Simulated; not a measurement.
# Sc seen along its three axes

Sc, hexagonal, space group P6₃/mmc (No. 194); a = 3.278 Å and c = 5.084 Å. This is the relaxed structure, by PBEsol.

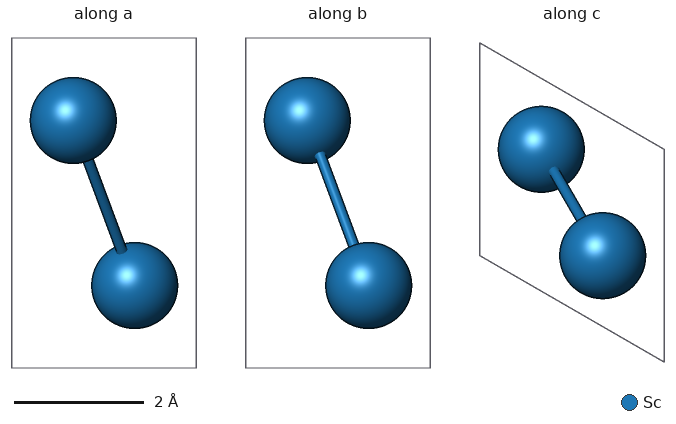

Down c the outline of the cell is a rhombus with angles of 60° and 120°, 3.28 Å on a side. The other two views show the cell's height c = 5.08 Å.

Run time: 22 s on 4 threads of Arm Neoverse V1, shared host (cell relaxation, PBEsol, Sc, 2 atoms, k-mesh 15×15×8, cutoff 1061.2 eV).
